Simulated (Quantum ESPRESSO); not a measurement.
# Bands by layer and vacuum level of the (100) face of NaBi (slab Na3Bi2), part 2 of 7

Wanted: the bands by layer, the work function or ionisation potential, and valence spectra of the (100) face of NaBi (slab Na3Bi2).

Quantum ESPRESSO 7.5; DFT, PBEsol, plane waves, norm-conserving PseudoDojo pseudopotentials, scalar-relativistic (the session's first sound run).

So far. Step 2 (The crystal that the slab is cut from): The run ends at a pressure of -0.60 GPa.

**3. Relaxation**

System of this step: Na3Bi2. The cell holds 5 atoms: 3 Na and 2 Bi. Cell: a = 3.405 Å, b = 4.867 Å, c = 22.810 Å, α = 90.0°, β = 90.0°, γ = 90.0°. It derives from NaBi. How the cell was made: not stoichiometric; both faces alike. Regions: L1, 1 atom (1 Na); L2, 1 atom (1 Bi); L3, 1 atom (1 Na); rest, 2 atoms (1 Bi and 1 Na). Vacuum lies along c.

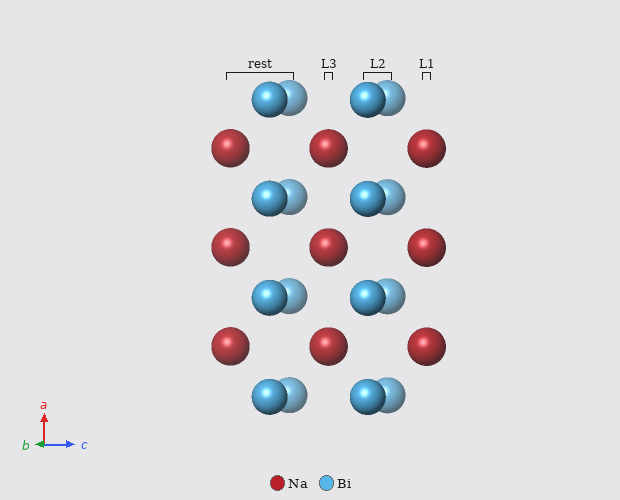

The cell of this step (sodium red, bismuth blue). 3×1×1 cells are drawn. Some periodic images of atoms are drawn too.

Levels and vacuum steps follow bond lengths, so the atoms are relaxed first. 1 atoms are held to stand for the bulk.

File relax.in:

```
&control
  calculation = 'relax'
  prefix = 'pes'
  outdir = './tmp'
  pseudo_dir = './pp'
  tprnfor = .true.
  nstep = 45
  forc_conv_thr = 0.00117
/
&system
  ibrav = 0
  nat = 5
  ntyp = 2
  ecutwfc = 88.0
  ecutrho = 352.0
  occupations = 'smearing'
  nbnd = 37
  smearing = 'fd'
  degauss = 0.00367
/
&electrons
  conv_thr = 5e-09
  mixing_beta = 0.3
  electron_maxstep = 120
  mixing_mode = 'local-TF'
/
&ions
/
ATOMIC_SPECIES
Na 22.9898 Na.upf
Bi 208.9804 Bi.upf
CELL_PARAMETERS angstrom
 3.405203620 0.000000000 0.000000000
 0.000000000 4.867138620 0.000000000
 0.000000000 0.000000000 22.810407240
ATOMIC_POSITIONS crystal
Na 0.500000000 0.500000000 0.649282895
Bi 1.000000000 1.000000000 0.574641447
Na 0.500000000 0.500000000 0.500000000 0 0 0
Bi 1.000000000 1.000000000 0.425358553
Na 0.500000000 0.500000000 0.350717105
K_POINTS automatic
10 6 1 0 0 0
```

Run with:

```sh
> OMP_NUM_THREADS=1 mpirun -n 8 pw.x -nk 4 -in relax.in > relax.out
```

Log:

```text
[banner, memory and clock lines left out]
Program PWSCF v.7.5 starts

          URL

     Message from routine setup:
     using ibrav=0 with symmetry is DISCOURAGED, use correct ibrav instead

     bravais-lattice index     =            0
     lattice parameter (alat)  =       6.4349  a.u.
     unit-cell volume          =    2551.2114 (a.u.)^3
     number of atoms/cell      =            5
     number of atomic types    =            2
     number of electrons       =        57.00
     number of Kohn-Sham states=           37
     kinetic-energy cutoff     =      88.0000  Ry
     charge density cutoff     =     352.0000  Ry
     scf convergence threshold =      5.0E-09
     mixing beta               =       0.3000
     number of iterations used =            8  local-TF  mixing
     energy convergence thresh.=      1.0E-04
     force convergence thresh. =      1.2E-03
     Exchange-correlation= PBESOL
                           (   1   4  10   8   0   0   0)
     nstep                     =           45

     celldm(1)=   6.434902  celldm(2)=   0.000000  celldm(3)=   0.000000
     celldm(4)=   0.000000  celldm(5)=   0.000000  celldm(6)=   0.000000

     crystal axes: (cart. coord. in units of alat)
               a(1) = (   1.000000   0.000000   0.000000 )
               a(2) = (   0.000000   1.429324   0.000000 )
               a(3) = (   0.000000   0.000000   6.698691 )

     reciprocal axes: (cart. coord. in units 2 pi/alat)
               b(1) = (  1.000000  0.000000  0.000000 )
               b(2) = (  0.000000  0.699632  0.000000 )
               b(3) = (  0.000000  0.000000  0.149283 )

     PseudoPot. # 1 for Na read from file:
     ./pp/Na.upf
     Pseudo is Norm-conserving, Zval =  9.0
     Generated using ONCVPSP code by D. R. Hamann
     Using radial grid of 2016 points,  4 beta functions with:
                l(1) =   0
                l(2) =   0
                l(3) =   1
                l(4) =   1

     PseudoPot. # 2 for Bi read from file:
     ./pp/Bi.upf
     Pseudo is Norm-conserving + core correction, Zval = 15.0
     Generated using ONCVPSP code by D. R. Hamann
     Using radial grid of 1472 points,  6 beta functions with:
                l(1) =   0
                l(2) =   0
                l(3) =   1
                l(4) =   1
                l(5) =   2
                l(6) =   2

     atomic species   valence    mass     pseudopotential
     Na                9.00    22.98980     Na( 1.00)
     Bi               15.00   208.98040     Bi( 1.00)

      8 Sym. Ops., with inversion, found

   Cartesian axes

     site n.     atom                  positions (alat units)
         1        Na     tau(   1) = (   0.5000000   0.7146619   4.3493456  )
         2        Bi     tau(   2) = (   1.0000000   1.4293238   3.8493456  )
         3        Na     tau(   3) = (   0.5000000   0.7146619   3.3493456  )
         4        Bi     tau(   4) = (   1.0000000   1.4293238   2.8493456  )
         5        Na     tau(   5) = (   0.5000000   0.7146619   2.3493456  )

     number of k points=    24  Fermi-Dirac smearing, width (Ry)=  0.0037
                       cart. coord. in units 2pi/alat
        k(    1) = (   0.0000000   0.0000000   0.0000000), wk =   0.0333333
        k(    2) = (   0.0000000   0.1166053   0.0000000), wk =   0.0666667
        k(    3) = (   0.0000000   0.2332105   0.0000000), wk =   0.0666667
        k(    4) = (   0.0000000  -0.3498158   0.0000000), wk =   0.0333333
        k(    5) = (   0.1000000   0.0000000   0.0000000), wk =   0.0666667
        k(    6) = (   0.1000000   0.1166053   0.0000000), wk =   0.1333333
        k(    7) = (   0.1000000   0.2332105   0.0000000), wk =   0.1333333
        k(    8) = (   0.1000000  -0.3498158   0.0000000), wk =   0.0666667
        k(    9) = (   0.2000000   0.0000000   0.0000000), wk =   0.0666667
        k(   10) = (   0.2000000   0.1166053   0.0000000), wk =   0.1333333
        k(   11) = (   0.2000000   0.2332105   0.0000000), wk =   0.1333333
        k(   12) = (   0.2000000  -0.3498158   0.0000000), wk =   0.0666667
        k(   13) = (   0.3000000   0.0000000   0.0000000), wk =   0.0666667
        k(   14) = (   0.3000000   0.1166053   0.0000000), wk =   0.1333333
        k(   15) = (   0.3000000   0.2332105   0.0000000), wk =   0.1333333
        k(   16) = (   0.3000000  -0.3498158   0.0000000), wk =   0.0666667
        k(   17) = (   0.4000000   0.0000000   0.0000000), wk =   0.0666667
        k(   18) = (   0.4000000   0.1166053   0.0000000), wk =   0.1333333
        k(   19) = (   0.4000000   0.2332105   0.0000000), wk =   0.1333333
        k(   20) = (   0.4000000  -0.3498158   0.0000000), wk =   0.0666667
        k(   21) = (  -0.5000000   0.0000000   0.0000000), wk =   0.0333333
        k(   22) = (  -0.5000000   0.1166053   0.0000000), wk =   0.0666667
        k(   23) = (  -0.5000000   0.2332105   0.0000000), wk =   0.0666667
        k(   24) = (  -0.5000000  -0.3498158   0.0000000), wk =   0.0333333

     Dense  grid:   284597 G-vectors     FFT dimensions: (  40,  60, 270)

     Initial potential from superposition of free atoms

     starting charge      56.9792, renormalised to      57.0000

     negative rho (up, down):  1.369E-05 0.000E+00
     Starting wfcs are   33 randomized atomic wfcs +    4 random wfcs

     per-process dynamical memory:   148.2 Mb

     Self-consistent Calculation

     iteration #  1     ecut=    88.00 Ry     beta= 0.30
     Davidson diagonalization with overlap
     ethr =  1.00E-02,  avg # of iterations =  5.5

     Threshold (ethr) on eigenvalues was too large:
     Diagonalizing with lowered threshold

     Davidson diagonalization with overlap
     ethr =  4.94E-04,  avg # of iterations =  2.8

     total energy              =    -601.61964528 Ry
     estimated scf accuracy    <       0.27543028 Ry

     iteration #  2     ecut=    88.00 Ry     beta= 0.30
     Davidson diagonalization with overlap
     ethr =  4.83E-04,  avg # of iterations =  1.3

     negative rho (up, down):  6.120E-06 0.000E+00

     total energy              =    -601.54321861 Ry
     estimated scf accuracy    <       0.21934109 Ry

     iteration #  3     ecut=    88.00 Ry     beta= 0.30
     Davidson diagonalization with overlap
     ethr =  3.85E-04,  avg # of iterations =  6.8

     total energy              =    -601.57239388 Ry
     estimated scf accuracy    <       0.02259750 Ry

     iteration #  4     ecut=    88.00 Ry     beta= 0.30
     Davidson diagonalization with overlap
     ethr =  3.96E-05,  avg # of iterations =  5.6

     total energy              =    -601.57155471 Ry
[...]
one-electron contribution =   -2442.89168419 Ry
     hartree contribution      =    1228.48508653 Ry
     xc contribution           =    -126.36107953 Ry
     ewald contribution        =     739.19566320 Ry

     convergence has been achieved in   8 iterations

     Forces acting on atoms (cartesian axes, Ry/au):

[...]
atom    3 type  1   force =     0.00000000    0.00000000    0.00000000
     atom    4 type  2   force =     0.00000000    0.00000000    0.00208922
     atom    5 type  1   force =     0.00000000    0.00000000    0.00104792

     Total force =     0.003305     Total SCF correction =     0.000008
     Energy error            =      2.0E-05 Ry
     Gradient error          =      2.1E-03 Ry/Bohr

     number of scf cycles    =  10
     number of bfgs steps    =   9

     energy             old  =    -601.5733580807 Ry
     energy             new  =    -601.5733781507 Ry

     CASE: energy            _new < energy            _old

     new trust radius        =       0.0174231738 bohr
     new conv_thr            =            5.0E-11 Ry

ATOMIC_POSITIONS (crystal)
Na               0.5000000000        0.5000000000        0.6420209058
Bi               1.0000000000        1.0000000000        0.5782164243
Na               0.5000000000        0.5000000000        0.5000000000    0   0   0
Bi               1.0000000000        1.0000000000        0.4217835757
Na               0.5000000000        0.5000000000        0.3579790942

     XML data file
     NEW-OLD atomic charge density approx. for the potential

     negative rho (up, down):  3.881E-08 0.000E+00

     per-process dynamical memory:   198.8 Mb

     Self-consistent Calculation

[...]
Threshold (ethr) on eigenvalues was too large:
     Diagonalizing with lowered threshold

[...]
negative rho (up, down):  5.644E-08 0.000E+00

     total energy              =    -601.57340153 Ry
[...]
iteration #  2     ecut=    88.00 Ry     beta= 0.30
     Davidson diagonalization with overlap
     ethr =  2.54E-09,  avg # of iterations =  1.1

     negative rho (up, down):  8.054E-07 0.000E+00

     total energy              =    -601.57340164 Ry
     estimated scf accuracy    <       0.00000073 Ry

     iteration #  3     ecut=    88.00 Ry     beta= 0.30
     Davidson diagonalization with overlap
     ethr =  1.28E-09,  avg # of iterations =  2.2

     negative rho (up, down):  9.281E-07 0.000E+00

     total energy              =    -601.57340176 Ry
     estimated scf accuracy    <       0.00000011 Ry

     iteration #  4     ecut=    88.00 Ry     beta= 0.30
     Davidson diagonalization with overlap
     ethr =  1.97E-10,  avg # of iterations =  2.2

     negative rho (up, down):  8.464E-07 0.000E+00

     total energy              =    -601.57340181 Ry
     estimated scf accuracy    <       0.00000003 Ry

     iteration #  5     ecut=    88.00 Ry     beta= 0.30
     Davidson diagonalization with overlap
     ethr =  6.09E-11,  avg # of iterations =  2.4

     negative rho (up, down):  5.441E-08 0.000E+00

     total energy              =    -601.57340184 Ry
     estimated scf accuracy    <          5.0E-09 Ry

     iteration #  6     ecut=    88.00 Ry     beta= 0.30
     Davidson diagonalization with overlap
     ethr =  8.81E-12,  avg # of iterations =  3.1

     total energy              =    -601.57340184 Ry
     estimated scf accuracy    <          7.1E-10 Ry

     iteration #  7     ecut=    88.00 Ry     beta= 0.30
     Davidson diagonalization with overlap
     ethr =  1.24E-12,  avg # of iterations =  2.0

     total energy              =    -601.57340183 Ry
     estimated scf accuracy    <          2.1E-10 Ry

     iteration #  8     ecut=    88.00 Ry     beta= 0.30
     Davidson diagonalization with overlap
     ethr =  3.74E-13,  avg # of iterations =  3.0

     total energy              =    -601.57340183 Ry
     estimated scf accuracy    <          7.9E-11 Ry

     iteration #  9     ecut=    88.00 Ry     beta= 0.30
     Davidson diagonalization with overlap
     ethr =  1.38E-13,  avg # of iterations =  2.1

     End of self-consistent calculation

[...]
k = 0.0000-0.3498 0.0000 ( 35536 PWs)   bands (ev):

[...]
k = 0.1000-0.3498 0.0000 ( 35596 PWs)   bands (ev):

[...]
k = 0.2000 0.1166 0.0000 ( 35591 PWs)   bands (ev):

[...]
k = 0.2000 0.2332 0.0000 ( 35594 PWs)   bands (ev):

[...]
k = 0.2000-0.3498 0.0000 ( 35544 PWs)   bands (ev):

[...]
k = 0.3000 0.0000 0.0000 ( 35553 PWs)   bands (ev):

[...]
k = 0.3000 0.1166 0.0000 ( 35561 PWs)   bands (ev):

[...]
k = 0.3000 0.2332 0.0000 ( 35567 PWs)   bands (ev):

[...]
k = 0.3000-0.3498 0.0000 ( 35578 PWs)   bands (ev):

[...]
k = 0.4000 0.0000 0.0000 ( 35536 PWs)   bands (ev):

[...]
4.0435   4.6983   4.7838   5.4912   5.5267

          k = 0.4000 0.1166 0.0000 ( 35514 PWs)   bands (ev):

[...]
4.3850   4.7371   5.2580   5.4366   5.5541

          k = 0.4000 0.2332 0.0000 ( 35512 PWs)   bands (ev):

[...]
4.1635   4.6400   4.6716   5.3406   5.5575

          k = 0.4000-0.3498 0.0000 ( 35532 PWs)   bands (ev):

[...]
3.9380   4.4328   4.7188   5.5674   5.7852

          k =-0.5000 0.0000 0.0000 ( 35584 PWs)   bands (ev):

[...]
4.1014   4.9359   5.1330   5.3720   5.8078

          k =-0.5000 0.1166 0.0000 ( 35510 PWs)   bands (ev):

[...]
4.1902   4.4128   5.2057   5.2308   5.7469

          k =-0.5000 0.2332 0.0000 ( 35526 PWs)   bands (ev):

   -51.7633 -51.7633 -51.3192 -23.8936 -23.8921 -23.8872 -23.8871 -23.8267
   -23.8266 -23.4492 -23.4333 -23.3960 -21.4001 -21.3799 -21.3604 -21.3577
   -21.3241 -21.2948 -21.2770 -21.2645 -21.2468 -21.2440  -8.7476  -8.1959
    -2.6007  -1.9550  -0.3697  -0.0465   0.3393   2.3023   3.0446   3.8324
     4.0079   4.4493   4.9508   5.1920   5.8622

          k =-0.5000-0.3498 0.0000 ( 35552 PWs)   bands (ev):

   -51.7633 -51.7633 -51.3192 -23.8937 -23.8922 -23.8871 -23.8871 -23.8268
   -23.8268 -23.4492 -23.4334 -23.3963 -21.3996 -21.3797 -21.3612 -21.3580
   -21.3239 -21.2945 -21.2770 -21.2645 -21.2461 -21.2431  -8.7166  -8.1644
    -2.4976  -1.8719  -0.6969   0.0146   0.0470   2.4642   2.6183   3.4834
     4.2235   4.3920   5.0044   5.4596   5.5454

     the Fermi energy is     0.9870 ev

!    total energy              =    -601.57340183 Ry
     estimated scf accuracy    <          2.0E-11 Ry
     smearing contrib. (-TS)   =      -0.00135772 Ry
     internal energy E=F+TS    =    -601.57204411 Ry

     The total energy is F=E-TS. E is the sum of the following terms:
     one-electron contribution =   -2446.22948932 Ry
     hartree contribution      =    1230.14611821 Ry
     xc contribution           =    -126.36339343 Ry
     ewald contribution        =     740.87472043 Ry

     convergence has been achieved in   9 iterations

     Forces acting on atoms (cartesian axes, Ry/au):

     atom    1 type  1   force =     0.00000000    0.00000000   -0.00075534
     atom    2 type  2   force =     0.00000000    0.00000000   -0.00242348
     atom    3 type  1   force =     0.00000000    0.00000000    0.00000000
     atom    4 type  2   force =     0.00000000    0.00000000    0.00242348
     atom    5 type  1   force =     0.00000000    0.00000000    0.00075534

     Total force =     0.003590     Total SCF correction =     0.000006
     Energy error            =      2.4E-05 Ry
     Gradient error          =      2.4E-03 Ry/Bohr

     number of scf cycles    =  11
     number of bfgs steps    =  10

     energy             old  =    -601.5733781507 Ry
     energy             new  =    -601.5734018287 Ry

     CASE: energy
```

Wall time 19 min (8 MPI ranks of Arm Neoverse V2, shared host); 2.6 h of CPU time.

Step by step:

```tsv
step	energy less that of the first step (eV)	largest force (eV/Å)
1	0.0000	0.2622
2	-0.0037	0.2566
3	-0.0077	0.2488
4	-0.0133	0.2333
5	-0.0209	0.2061
6	-0.0306	0.1757
7	-0.0424	0.1490
8	-0.0527	0.0597
9	-0.0539	0.0439
10	-0.0542	0.0537
11	-0.0545	0.0623
12	-0.0551	0.0718
13	-0.0561	0.0746
14	-0.0582	0.0554
15	-0.0599	0.0223
16	-0.0602	0.0045
```

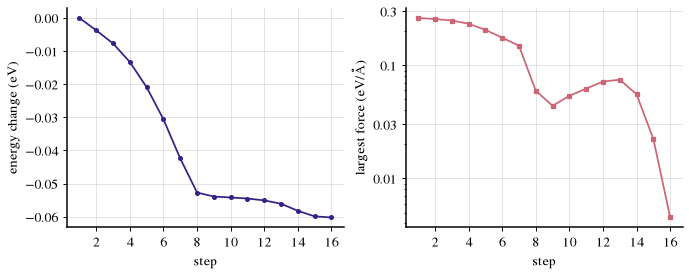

Energy and largest force along the relaxation.

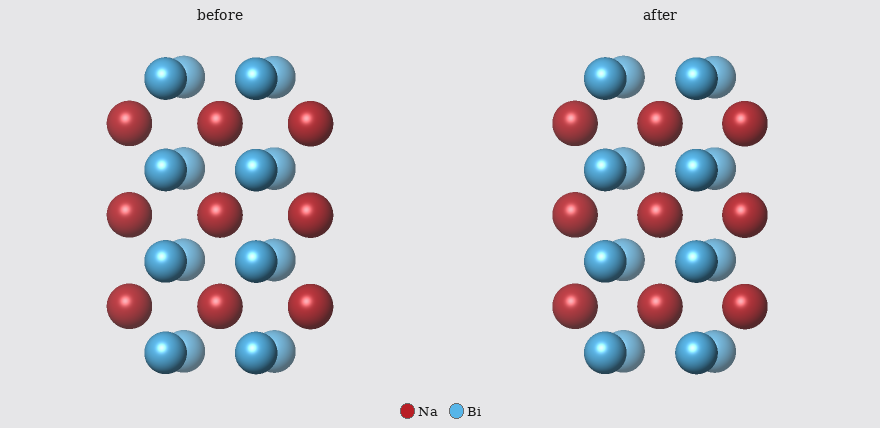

Before and after, at one scale.

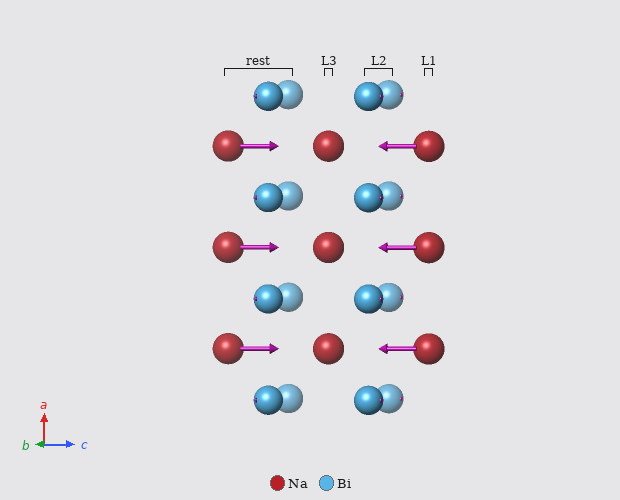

Displacements in the relaxation, exaggerated; the longest in the cell stands for 0.21 Å. 3×1×1 cells are drawn. Some periodic images of atoms are drawn too.

The atoms that moved most (Å):

```tsv
atom	dx	dy	dz	length
Na1	0.000	0.000	-0.211	0.211
Na5	0.000	0.000	0.211	0.211
Bi2	0.000	0.000	0.013	0.013
Bi4	0.000	0.000	-0.013	0.013
```

This step gave:

```
free energy  : -8184.8288 eV
Fermi energy : 1.011 eV
```

The relaxation ends 12 meV an atom lower, with a reported largest force of 0.0045 eV/Å.

[end of part 2 of 7]

[Logs are printed without paths, hosts, clocks, repeated set-up lines and the standing remarks that a program may print on its own settings, such as how far it seeks lower states.]

[Hosts, paths, dates, database ids (printed as entryN), source tags and the programs' standing remarks are cut or masked in the printed files.]

[Maps of the electrostatic potential energy from the unnamed code leave out the sawtooth potential of an applied field or a dipole correction, so their vacuum need not be flat; work functions include it.]
